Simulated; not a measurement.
# B₂+ (doublet): trial inputs and their diagnosis at distance B1–B2 = 1.832 Å

3 inputs are run for B₂+ (doublet) as typed; the log has to tell whether the result can be used and what must change.

Computed with an electronic-structure code, Gaussian basis. Level: the settings change from run to run.

16 further runs of the same task are left out: 13 that didn't finish, 3 set aside as unsound or not needed. Runs told in other sessions of the task aren't counted.

## Step 1: The system

The geometry derives from a PBE0/def2-TZVP stationary point (not a proven minimum). One bond is set to the value named and the two fragments are kept rigid.

2 atoms, charge 1, spin multiplicity 2.

Atoms are counted from 1 here; the program's logs count them from 0.

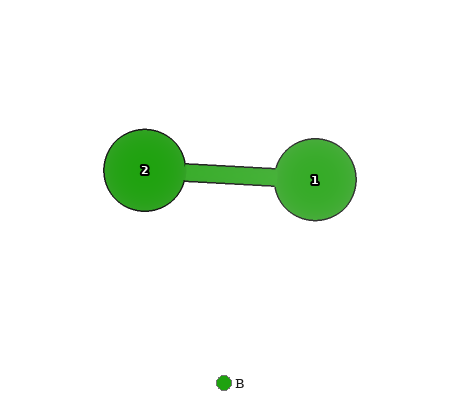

The geometry (boron green); atoms are numbered from 1 in the order of the file.

## Step 2: Attempt 1

Input file in.yaml:

```yaml
crystal:
  periodic: [false, false, false]
  atoms:
    - {symbol: B, position_ang: [0.000000, 0.000000, 0.000000]}
    - {symbol: B, position_ang: [0.000000, 0.000000, 1.832000]}
basis:
  gaussian: {orbitals: STO-3G}
total_charge: 1
magnetization: {spin_polarized: false, initial_magnetization: 1}
correlation: {method: fic_mrcisd_q, electrons: all, active_space: {window: {electrons: 3, orbitals: 3}, states: [{multiplicity: 2, weights: [1, 1]}], root: 2}}
```

Launch:

```console
dft run in.yaml --threads 1 --pin off --events-out ev --progress --plain --max-ram 2393MiB
```

The program printed:

```text
Error: the active space averages no state 2, counted from zero
```

It took 0.03 s on 1 thread of Arm Neoverse V1, shared host.

Diagnosis: The run was refused. The root asked for lies beyond the states averaged. Cure: average more states or name a lower root.

## Step 3: Attempt 2

Input file in.yaml:

```yaml
crystal:
  periodic: [false, false, false]
  atoms:
    - {symbol: B, position_ang: [0.000000, 0.000000, 0.000000]}
    - {symbol: B, position_ang: [0.000000, 0.000000, 1.832000]}
basis:
  gaussian: {orbitals: STO-3G}
total_charge: 1
correlation: {active_space: {window: {electrons: 3, orbitals: 3}}}
accuracy: high
scf: {lower_state_search: light}
magnetization: {spin_polarized: true, initial_magnetization: 1}
```

Launched as before.

The program printed:

```text
Error: invalid value for `correlation.active_space`: it starts from restricted Hartree–Fock orbitals; set hamiltonian.xc: hf without magnetization.spin_polarized
```

Run time: 0.03 s. Hardware: 1 thread of Arm Neoverse V1, shared host.

Diagnosis: The run was refused. An active space is asked on unrestricted orbitals. Cure: drop spin_polarized: true.

## Step 4: Attempt 3

Input file in.yaml:

```yaml
crystal:
  periodic: [false, false, false]
  atoms:
    - {symbol: B, position_ang: [0.300000, 0.000000, 1.832000]}
    - {symbol: B, position_ang: [0.000000, 0.000000, 1.832000]}
basis:
  gaussian: {orbitals: STO-3G, fitting: {mean_field: def2-universal-jkfit}}
total_charge: 1
magnetization: {spin_polarized: false, initial_magnetization: 1}
correlation: {active_space: {ras: {orbitals: [2, 1, 5], electrons: 5, max_holes: 3, max_particles: 3}, fixed_orbitals: true}}
output: {forces: true}
```

Launched as before.

The program printed:

```text
Functional definition: HF
  name "HF"
  cite "Fock, Z. Phys. 61, 126 (1930) doi:10.1007/BF01340294"
  parent pbe
  exchange = exact_x
  correlation = 0
150 factors; integrals over basis functions are off by at most 7.2e-3 eV
mean field evaluation 1: about -951.6398 eV, gradient 1.3e1 eV
mean field evaluation 2: about -951.7465 eV, gradient 8.0e-1 eV
mean field evaluation 4: about -951.7475 eV, gradient 9.2e-6 eV
mean field -951.74750601 eV, -34.9760757283 hartree, gradient 9.2e-6 eV, S^2 0.750000; 2 other end points of the search recorded, 0 dependent functions left out
reference -951.74750601 eV, -34.9760757283 hartree; 5, 4 occupied and 5, 6 virtual orbitals, 150 factors
state -952.65723682 eV, -35.0095077187 hartree
the calculation of the forces begins
Total energy: -952.65723682 eV, -35.0095077187 hartree
Atom 0 at     0.300000     0.000000     1.832000 Å, force  2614.177129    -0.000000    -0.000000 eV/Å
Atom 1 at     0.000000     0.000000     1.832000 Å, force -2614.177129     0.000000     0.000000 eV/Å
Dipole moment:     0.000000    -0.000000     0.000000 e Å
```

Wall time 0.09 s (1 thread of Arm Neoverse V1, shared host).

What is wrong: The run converged, which proves nothing about the input. One atom lies on top of another. The shortest distance is 0.30 Å, against 1.83 Å in the geometry of step 1. Its energy belongs to another geometry. To mend it, restore its position.

## Step 5: Summary

| attempt | level | ended | cause | time |
| --- | --- | --- | --- | --- |
| 1 | MRCISD+Q(3,3)/STO-3G | refused | the root asked for lies beyond the states averaged | 0.03 s |
| 2 | CASSCF(3,3)/STO-3G | refused | an active space is asked on unrestricted orbitals | 0.03 s |
| 3 | CISDT/STO-3G | converged | one atom lies on top of another | 0.09 s |

2 refused, 1 converged. The input that converges on a wrong geometry or spin is the dangerous one: no error points at it, so geometry and ⟨S²⟩ have to be checked.
